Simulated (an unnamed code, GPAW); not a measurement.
**Accuracy in the optics of TiO2 (model structure)**

How far do the settings move the optical read-outs of TiO2 (model structure)? The structure is a model built here, which may or may not match a known phase. The cell is first relaxed with the unnamed code.

Method: DFT, LDA, plane-wave PAW (GPAW data sets), scalar-relativistic, RPA, optical limit, in GPAW 26.7.0.

## Step 1: The structure

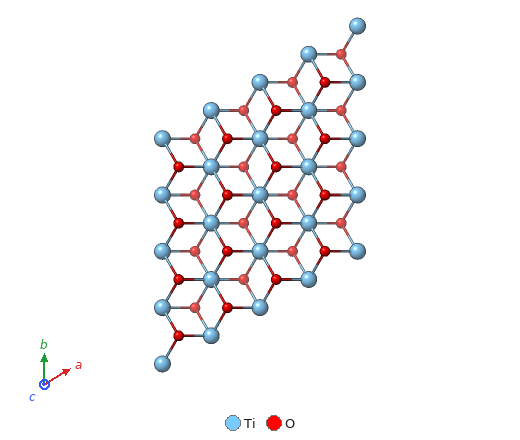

The starting structure, seen from above (titanium blue, oxygen red). 4×4×1 cells are drawn. Some periodic images of atoms are drawn too.

The cell holds 3 atoms: 1 Ti and 2 O. Its edges and angles: a = 2.775 Å, b = 2.775 Å, c = 28.346 Å, α = 90.0°, β = 90.0°, γ = 60.0°. All S replaced by O in a single layer of TiS2. Vacuum lies along c. The height across the vacuum is the one that the program set for its solve, not the one typed.

## Step 2: Relaxation

The structure was built or cut out here, so it is relaxed before any spectrum is computed.

This step: DFT, LDA, plane-wave PAW, default files, scalar-relativistic, relaxation (unnamed code).

input.yaml reads:

```yaml
crystal:
  lattice:
    - [2.7747758475, 1.5e-09, 0.0]
    - [1.3874938, 2.4029652429, 0.0]
    - [0.0, 0.0, 18.80506101]
  atoms:
    - { symbol: Ti, position: [0.0, 0.0, 0.50006882] }
    - { symbol: O, position: [0.33278501, 0.33278501, 0.56043207] }
    - { symbol: O, position: [0.66604039, 0.66604039, 0.43956793] }
  periodic: [true, true, false]
kpoints:
  mp_grid: { grid: [9, 9, 1] }
scf:
  occupations: { method: fermi_dirac, width: 0.05 }
hamiltonian:
  xc: lda
output:
  forces: true
  stress: true
relax:
  f_tol: 0.02
  max_steps: 50
  cell: {}
```

The run is started by

```bash
$ dft run input.yaml --threads 1 --pin off --max-ram 4096MiB --backend cpu --events-out ev --progress --plain --runs-dir out
```

Numbers of over 12 decimals in the logs are rounded to 6 here.

What it wrote:

```text
[...]
F+E_penalty+E_count = -3564.65784132 eV   max|allowed force component| = 6.289e-5 eV/Å   (the final SCF, on the basis selected at the relaxed cell)
  cell:  # Å, volume = 211.3449 Å³
    - [2.934181, -6.428170300655761e-5, 0]
    - [1.467147, 2.541043, 0]
    - [0, 0, 28.345715]
  atoms:
    - { symbol: Ti, position: [-0.000395089, -0.000395089, 0.331724] }
    - { symbol: O, position: [0.332943, 0.332943, 0.365284] }
    - { symbol: O, position: [0.666277, 0.666277, 0.298166] }
[key lines of the parts left out:]
SCF converged after 8 iterations
Free energy (F): -3564.657841 eV
Fermi energy:    -7.198493 eV
P = ½ c Tr σ = 0.0143 N/m
```

Run time: 72 s. Hardware: 1 thread of Arm Neoverse V1, shared host; peak memory 0.38 GiB.

With the open boundary the program solves in a cell lengthened to 28.3 Å along the normal; volumes below are of that cell.

The steps of the relaxation:

| step | energy less that of the first step (eV) | largest force component (eV/Å) | volume (Å³) |
| --- | --- | --- | --- |
| 1 | 0.0000 | 2.6150 | 189.00 |
| 2 | -0.5952 | 0.4359 | 207.84 |
| 3 | -0.6038 | 0.0534 | 209.51 |
| 4 | -0.6039 | 0.0060 | 209.51 |
| 5* | -0.6451 | 0.0061 | 209.51 |
| 6 | -0.6455 | 0.0050 | 211.01 |
| 7 | -0.6452 | 0.0002 | 211.33 |
| 8 | -0.6452 | 0.0001 | 211.34 |
| 9* | -0.6471 | 0.0001 | 211.34 |

Relaxation steps marked * repeat the geometry before them on a plane-wave basis chosen anew for their cell, so energy and pressure can jump there.

Forces are held to the 2 operations that the run works with; a distortion that breaks them can't arise in this run.

| cell as run | before | after | change |
| --- | --- | --- | --- |
| a (Å) | 2.775 | 2.934 | +5.7 % |
| b (Å) | 2.775 | 2.934 | +5.7 % |

The atoms that moved most (Å, along periodic axes as changes of fractional coordinates times the final cell, across vacuum about the mean position):

| atom | dx | dy | dz | length |
| --- | --- | --- | --- | --- |
| O3 | 0.001 | 0.001 | 0.186 | 0.186 |
| O2 | 0.001 | 0.000 | -0.185 | 0.185 |

The relaxed structure:

```xyz
3
Lattice="2.9342 -0.0001 0.0000 1.4671 2.5410 0.0000 0.0000 0.0000 28.3457" Properties=species:S:1:pos:R:3
Ti   -0.0017   -0.0010    9.4029
O     1.4654    0.8460   10.3542
O     2.9325    1.6930    8.4517
```

The relaxation ends with a largest force component of 6.3e-5 eV/Å.

## Step 3: Ground state

First the ground state: is it a metal or has it a gap?

This step: DFT, LDA, plane-wave PAW (GPAW data sets), scalar-relativistic, ground state (GPAW 26.7.0).

The cell differs from the one that the last finished run ended in (c 28.346 → 18.805 Å).

gs.py reads:

```python
from ase import Atoms
from ase.dft.bandgap import bandgap
from gpaw import GPAW, PW, FermiDirac

atoms = Atoms(['Ti', 'O', 'O'],
              cell=[[2.934180948167, -0.000064639348, 0.000000000000],
                    [1.467146453401, 2.541042920739, 0.000000000000],
                    [0.000000000000, 0.000000000000, 18.805061010000]],
              scaled_positions=[[0.999604910700, 0.999604910700, 0.500000000000],
                                [0.332938244033, 0.332938244033, 0.550585099100],
                                [0.666271577367, 0.666271577367, 0.449414900900]],
              pbc=[True, True, False])
atoms.calc = GPAW(mode=PW(500), xc='LDA', kpts={'size': (9, 9, 1), 'gamma': True},
                  occupations=FermiDirac(0.05), maxiter=150, txt='gs.txt')
print('energy (eV)', atoms.get_potential_energy())
print('Fermi level (eV)', atoms.calc.get_fermi_level())
print('valence electrons', atoms.calc.get_number_of_electrons())
print('gap (eV)', bandgap(atoms.calc, output=None)[0])
print('direct gap (eV)', bandgap(atoms.calc, direct=True, output=None)[0])
atoms.calc.write('gs.gpw')
```

The run is started by

```bash
$ OMP_NUM_THREADS=1 python gs.py
```

What it wrote:

```text
__  _  _
 | _ |_)|_||  |
 |__||  | ||/\| - 26.7.0

Versions:
  Python: 3.12.14
  ASE:    3.29.0
  Numpy:  2.5.5
  Scipy:  1.18.1
  Libxc:  7.0.0

Input parameters:
  mode=PW(ecut=500.0),
  kpts=MonkhorstPack(size=(9, 9, 1), gamma=True),
  maxiter=150,
  occupations=Occupations(name='fermi-dirac', width=0.05, fixmagmom=False),
  xc=XC(name='LDA')

Diagonalizing LCAO Hamiltonian
Converting LCAO to pw mode

       O
[...]
|         17 |         1.984 |     0.000 |
|         18 |         2.505 |     0.000 |

Gap: 2.864 eV
Transition (v -> c):
  (s=0, k=14, n=11, [0.33, 0.22, 0.00]) -> (s=0, k=0, n=12, [0.00, 0.00, 0.00])
Direct/indirect transitions are different
Direct gap: 2.974 eV
Transition at: (s=0, k=0, n=11, [0.00, 0.00, 0.00])
vacuum-level: 2.924  # V

--- standard output ---
energy (eV) -27.330992
Fermi level (eV) -4.675034
valence electrons 24.0
gap (eV) 2.864238
direct gap (eV) 2.974445
[key lines of the parts left out:]
Converged in 12 steps
Free energy:     -27.330992
dipole moment: (14.209309, 8.203331, 0.000005)  # |e|*Ang
```

Numbers from this step:

```
energy                 : -27.33 eV
Fermi energy           : -4.675 eV
gap on the k-mesh      : 2.864 eV
direct gap on the mesh : 2.974 eV
electrons              : 24
```

There is a gap, 2.86 eV on this mesh (points off the mesh can give less), so no carriers' term is needed.

## Step 4: Bands for the response

At the fixed density, many empty bands are solved on the mesh of the response, since the spectrum sums over them.

This step: DFT, LDA, plane-wave PAW (GPAW data sets), scalar-relativistic, bands at fixed density (GPAW 26.7.0).

nscf.py reads:

```python
from ase.dft.bandgap import bandgap
from gpaw import GPAW, FermiDirac

calc = GPAW('gs.gpw').fixed_density(kpts={'size': (30, 30, 1), 'gamma': True}, nbands=48, convergence={'bands': 42},
                                    occupations=FermiDirac(0.001), txt='nscf.txt')
print('gap (eV)', bandgap(calc, output=None)[0])
print('direct gap (eV)', bandgap(calc, direct=True, output=None)[0])
print('top band over the Fermi level (eV)', min(calc.get_eigenvalues(kpt=k)[41] for k in range(len(calc.get_ibz_k_points()))) - calc.get_fermi_level())
calc.write('full.gpw', mode='all')
```

The run is started by

```bash
$ OMP_NUM_THREADS=1 python nscf.py
```

What it wrote:

```text
Diagonalizing LCAO Hamiltonian
Converting LCAO to pw mode
convergence criteria:
- Maximum integral of absolute [eigenst]ate change: 4e-08 eV^2 / valence electron
maximum number of iterations: 150

SCF iterations
|iter     |      energy | eigst |  dens |
|iter:   1||             | +3.38 |       |
|iter:   2||             | +1.96 |       |
|iter:   3||             | +0.98 |       |
[...]
|iter:  14||             | -6.84 |       |
|iter:  15||             | -7.39 |       |
|iter:  16||             | -7.97c|       |
SCF steps: 16
  __  _  _
 | _ |_)|_||  |
 |__||  | ||/\| - 26.7.0

Versions:
  Python: 3.12.14
  ASE:    3.29.0
  Numpy:  2.5.5
  Scipy:  1.18.1
  Libxc:  7.0.0

Input parameters:
  mode=PW(ecut=500.0),
  convergence={'bands': 42},
  gpts=array([16, 16, 98]),
  kpts=MonkhorstPack(size=(30, 30, 1), gamma=True),
  maxiter=150,
  nbands=48,
  occupations=Occupations(name='fermi-dirac', width=0.001, fixmagmom=False),
  parallel={},
  xc=XC(name='LDA')

--- standard output ---
gap (eV) 2.821106
direct gap (eV) 2.974445
top band over the Fermi level (eV) 20.594359
```

This step gave:

| Quantity | Value |
| --- | --- |
| gap on the k-mesh | 2.821 eV |

## Step 5: Dielectric function, RPA

Local fields let the induced charge screen the field inside the cell, which as a rule lowers ε, most along directions where the density is uneven.

This step: DFT, LDA, plane-wave PAW (GPAW data sets), scalar-relativistic, RPA, optical limit (GPAW 26.7.0).

df.py reads:

```python
from gpaw.response.df import DielectricFunction

df = DielectricFunction('full.gpw', frequencies={'type': 'nonlinear', 'domega0': 0.03, 'omega2': 8},
                        ecut=30,
                        eta=0.15,
                        nbands=42,
                        truncation='2D',
                        txt='df.txt')
for direction in ['x', 'y', 'z']:
    df.get_polarizability(xc='RPA', direction=direction, filename=f'df_{direction}.csv')
```

The run is started by

```bash
$ OMP_NUM_THREADS=1 python df.py
```

What it wrote:

```text
Using integrator: PointIntegrator
NonLinearFrequencyDescriptor(from 0.000 to 85.358 eV, 526 points)
Nonperiodic BCs:  [False False  True]
Using integrator: PointIntegrator
NonLinearFrequencyDescriptor(from 0.000 to 85.358 eV, 526 points)
Nonperiodic BCs:  [False False  True]

Calculating chi0 body with:
    Ground state adapter containing:
    Number of spins: 1
    Number of kpoints: 900
    Number of irreducible kpoints: 241
    Number of completely occupied states: 12
    Number of partially occupied states: 12

    Linear response parametrization:
    q_c: [0.0, 0.0, 0.0]
[...]
Calculating chi0 optical extensions with:
    Ground state adapter containing:
    Number of spins: 1
    Number of kpoints: 900
    Number of irreducible kpoints: 241
    Number of completely occupied states: 12
    Number of partially occupied states: 12

    Linear response parametrization:
    Number of frequency points: 526
    Planewave cutoff: 30.0
    Number of bands: 42
    Number of planewaves: 59
    Broadening (eta): 0.15
Integrating chi0 head and wings.

Symmetries of q_c:
    Direct symmetries (Uq -> q): 2
    Indirect symmetries (TUq -> q): 2
In total 4 allowed symmetries.

241 groups of equivalent kpoints. 73.222222% reduction.

Integral kind: spectral function wings
```

This step gave:

| Quantity | Value |
| --- | --- |
| static polarisability along x | 1.970 Å |
| strongest absorbance peak | 7.645 eV |
| peak absorbance | 13.76 % |

The absorbance of the free sheet, E ∥ x or y has structure finer than the step of the table below, so its rows give means over 1 eV, whole bins alone (the curve runs from 0 to 20.6 eV). Peaks (eV: height): 4.7: 8.61, 7.7: 13.7, 10.4: 5.36, 19.8: 6.76.

Values under the direct gap are tails of Lorentzian lines. Absorbance of the free sheet, E ∥ x or y against photon energy; means over each step:

| photon energy (eV) | absorbance of the free sheet, E ∥ x or y (%) |
| --- | --- |
| 1 | 0.0174 |
| 2 | 0.111 |
| 3 | 1.70 |
| 4 | 5.28 |
| 5 | 7.43 |
| 6 | 7.30 |
| 7 | 12.1 |
| 8 | 11.3 |
| 9 | 6.34 |
| 10 | 4.17 |
| 11 | 2.73 |
| 12 | 1.35 |
| 13 | 1.79 |
| 14 | 2.37 |
| 15 | 3.35 |
| 16 | 4.11 |
| 17 | 4.43 |
| 18 | 5.11 |
| 19 | 5.52 |
| 20 | 6.25 |

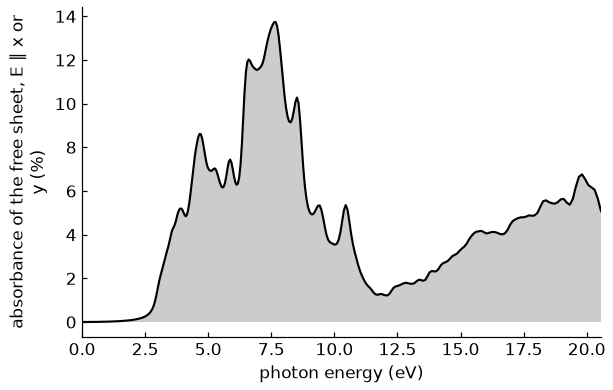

Absorbance of the free sheet, E ∥ x or y, plotted against photon energy.

## Step 6: Scissors of 0.5 eV

The gap is opened by hand; the transitions move up and the static response falls.

df.py: that of step 5 with these lines changed.

```diff
@@ -7,4 +7,5 @@
                         truncation='2D',
+                        eshift=0.5,
                         txt='df.txt')
-for direction in ['x', 'y', 'z']:
+for direction in ['x']:
     df.get_polarizability(xc='RPA', direction=direction, filename=f'df_{direction}.csv')
```

The run is started by

```bash
$ OMP_NUM_THREADS=1 python df.py
```

What it wrote:

```text
Using integrator: PointIntegrator
NonLinearFrequencyDescriptor(from 0.000 to 85.358 eV, 526 points)
Nonperiodic BCs:  [False False  True]
Using integrator: PointIntegrator
NonLinearFrequencyDescriptor(from 0.000 to 85.358 eV, 526 points)
Nonperiodic BCs:  [False False  True]

Calculating chi0 body with:
    Ground state adapter containing:
    Number of spins: 1
    Number of kpoints: 900
    Number of irreducible kpoints: 241
    Number of completely occupied states: 12
    Number of partially occupied states: 12

    Linear response parametrization:
    q_c: [0.0, 0.0, 0.0]
[...]
Calculating chi0 optical extensions with:
    Ground state adapter containing:
    Number of spins: 1
    Number of kpoints: 900
    Number of irreducible kpoints: 241
    Number of completely occupied states: 12
    Number of partially occupied states: 12

    Linear response parametrization:
    Number of frequency points: 526
    Planewave cutoff: 30.0
    Number of bands: 42
    Number of planewaves: 59
    Broadening (eta): 0.15
Integrating chi0 head and wings.

Symmetries of q_c:
    Direct symmetries (Uq -> q): 2
    Indirect symmetries (TUq -> q): 2
In total 4 allowed symmetries.

241 groups of equivalent kpoints. 73.222222% reduction.

Integral kind: spectral function wings
```

Numbers from this step:

| Property | Result |
| --- | --- |
| static polarisability along x | 1.814 Å |
| strongest absorbance peak | 8.141 eV |
| peak absorbance | 14.52 % |

The absorbance of the free sheet has structure finer than the step of the table below, so its rows give means over 1 eV, whole bins alone (the curve runs from 0 to 20.6 eV). Peaks (eV: height): base run 4.7: 8.61, 7.7: 13.7, 10.4: 5.36, 19.8: 6.76; scissors of 0.5 eV 5.2: 9.47, 8.1: 14.5, 11.0: 5.60, 20.3: 6.92.

The runs together. Table of absorbance of the free sheet by photon energy; means over each step:

| photon energy (eV) | base run (%) | scissors of 0.5 eV (%) |
| --- | --- | --- |
| 1 | 0.0174 | 0.0121 |
| 2 | 0.111 | 0.0639 |
| 3 | 1.70 | 0.487 |
| 4 | 5.28 | 4.23 |
| 5 | 7.43 | 7.65 |
| 6 | 7.30 | 7.39 |
| 7 | 12.1 | 10.4 |
| 8 | 11.3 | 13.4 |
| 9 | 6.34 | 9.07 |
| 10 | 4.17 | 4.79 |
| 11 | 2.73 | 4.16 |
| 12 | 1.35 | 1.62 |
| 13 | 1.79 | 1.64 |
| 14 | 2.37 | 2.08 |
| 15 | 3.35 | 2.92 |
| 16 | 4.11 | 4.00 |
| 17 | 4.43 | 4.25 |
| 18 | 5.11 | 4.92 |
| 19 | 5.52 | 5.57 |
| 20 | 6.25 | 6.16 |

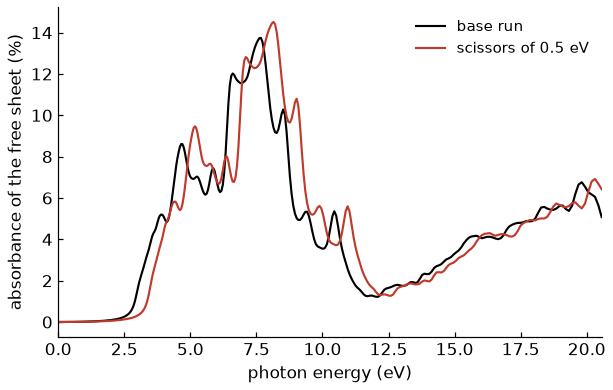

Absorbance of the free sheet against photon energy.

The static polarisability goes from 1.97 to 1.81 Å and the strongest peak goes from 7.65 to 8.14 eV.

## Step 7: Another setting tried

In this try the input is made faulty on purpose, to show what that does.

df.py reads:

```python
from gpaw.response.df import DielectricFunction

df = DielectricFunction('full.gpw', frequencies={'type': 'nonlinear', 'domega0': 0.03, 'omega2': 8},
                        ecut=30,
                        eta=0.15,
                        nbands=42,
                        txt='df.txt')
for direction in ['z']:
    df.get_dielectric_function(xc='RPA', direction=direction, filename=f'df_{direction}.csv')
```

The run is started by

```bash
$ OMP_NUM_THREADS=1 python df.py
```

What it wrote:

```text
Using integrator: PointIntegrator
NonLinearFrequencyDescriptor(from 0.000 to 85.358 eV, 526 points)
Nonperiodic BCs:  [False False  True]
Using integrator: PointIntegrator
NonLinearFrequencyDescriptor(from 0.000 to 85.358 eV, 526 points)
Nonperiodic BCs:  [False False  True]

Calculating chi0 body with:
    Ground state adapter containing:
    Number of spins: 1
    Number of kpoints: 900
    Number of irreducible kpoints: 241
    Number of completely occupied states: 12
    Number of partially occupied states: 12

    Linear response parametrization:
    q_c: [0.0, 0.0, 0.0]
    Number of frequency points: 526
    Planewave cutoff: 30.0
    Number of bands: 42
    Number of planewaves: 59
    Broadening (eta): 0.15

Integrating chi0 body.

Symmetries of q_c:
    Direct symmetries (Uq -> q): 2
    Indirect symmetries (TUq -> q): 2
In total 4 allowed symmetries.

241 groups of equivalent kpoints. 73.222222% reduction.

Integral kind: spectral function

Calculating chi0 optical extensions with:
    Ground state adapter containing:
    Number of spins: 1
    Number of kpoints: 900
    Number of irreducible kpoints: 241
    Number of completely occupied states: 12
    Number of partially occupied states: 12

    Linear response parametrization:
    Number of frequency points: 526
    Planewave cutoff: 30.0
    Number of bands: 42
    Number of planewaves: 59
    Broadening (eta): 0.15
Integrating chi0 head and wings.

Symmetries of q_c:
    Direct symmetries (Uq -> q): 2
    Indirect symmetries (TUq -> q): 2
In total 4 allowed symmetries.

241 groups of equivalent kpoints. 73.222222% reduction.

Integral kind: spectral function wings
```

The run finished. A setting was moved off its sound value on purpose, so it serves as a test and not as the result.

The fault put into the input: no Coulomb truncation for a sheet.

The cure is to go back to the base run's input.

## Step 8: Local-field cutoff, 130 eV

The size of the dielectric matrix is changed.

df.py reads:

```python
from gpaw.response.df import DielectricFunction

df = DielectricFunction('full.gpw', frequencies={'type': 'nonlinear', 'domega0': 0.03, 'omega2': 8},
                        ecut=130,
                        eta=0.15,
                        nbands=42,
                        truncation='2D',
                        txt='df.txt')
for direction in ['z']:
    df.get_polarizability(xc='RPA', direction=direction, filename=f'df_{direction}.csv')
```

The run is started by

```bash
$ OMP_NUM_THREADS=1 python df.py
```

What it wrote:

```text
Using integrator: PointIntegrator
NonLinearFrequencyDescriptor(from 0.000 to 85.358 eV, 526 points)
Nonperiodic BCs:  [False False  True]
Using integrator: PointIntegrator
NonLinearFrequencyDescriptor(from 0.000 to 85.358 eV, 526 points)
Nonperiodic BCs:  [False False  True]

Calculating chi0 body with:
    Ground state adapter containing:
    Number of spins: 1
    Number of kpoints: 900
    Number of irreducible kpoints: 241
    Number of completely occupied states: 12
    Number of partially occupied states: 12

    Linear response parametrization:
    q_c: [0.0, 0.0, 0.0]
[...]
Calculating chi0 optical extensions with:
    Ground state adapter containing:
    Number of spins: 1
    Number of kpoints: 900
    Number of irreducible kpoints: 241
    Number of completely occupied states: 12
    Number of partially occupied states: 12

    Linear response parametrization:
    Number of frequency points: 526
    Planewave cutoff: 130.0
    Number of bands: 42
    Number of planewaves: 473
    Broadening (eta): 0.15
Integrating chi0 head and wings.

Symmetries of q_c:
    Direct symmetries (Uq -> q): 2
    Indirect symmetries (TUq -> q): 2
In total 4 allowed symmetries.

241 groups of equivalent kpoints. 73.222222% reduction.

Integral kind: spectral function wings
```

The Im polarisability per area has structure finer than the step of the table below, so its rows give means over 1 eV, whole bins alone (the curve runs from 0 to 20.6 eV). Peaks (eV: height): base run 12.6: 0.329, 15.7: 0.184; local-field cutoff, 130 eV 12.6: 0.329, 15.7: 0.221, 19.9: 0.191.

The runs together. The Im polarisability per area by photon energy; means over each step:

| photon energy (eV) | base run (Å) | local-field cutoff, 130 eV (Å) |
| --- | --- | --- |
| 1 | 1.9e-4 | 1.9e-4 |
| 2 | 4.2e-4 | 4.2e-4 |
| 3 | 9.1e-4 | 8.6e-4 |
| 4 | 0.00264 | 0.00252 |
| 5 | 0.00620 | 0.00550 |
| 6 | 0.0105 | 0.0103 |
| 7 | 0.0115 | 0.0125 |
| 8 | 0.0183 | 0.0174 |
| 9 | 0.0439 | 0.0463 |
| 10 | 0.0533 | 0.0538 |
| 11 | 0.0454 | 0.0442 |
| 12 | 0.153 | 0.138 |
| 13 | 0.210 | 0.218 |
| 14 | 0.146 | 0.151 |
| 15 | 0.173 | 0.193 |
| 16 | 0.154 | 0.188 |
| 17 | 0.111 | 0.135 |
| 18 | 0.127 | 0.140 |
| 19 | 0.128 | 0.135 |
| 20 | 0.167 | 0.162 |

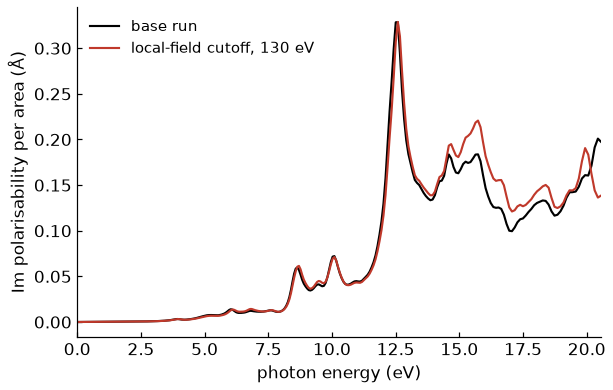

Im polarisability per area, plotted against photon energy.

(Part 1 of 2 ends here.)

[Machine, clock and banner lines and Python warnings are left out of the logs.]

[Logs are printed without paths, hosts, clocks, repeated set-up lines and the standing remarks that a program may print on its own settings, such as how far it seeks lower states.]

[Hosts, paths, dates, database ids (printed as entryN), source tags and the programs' standing remarks are cut or masked in the printed files.]
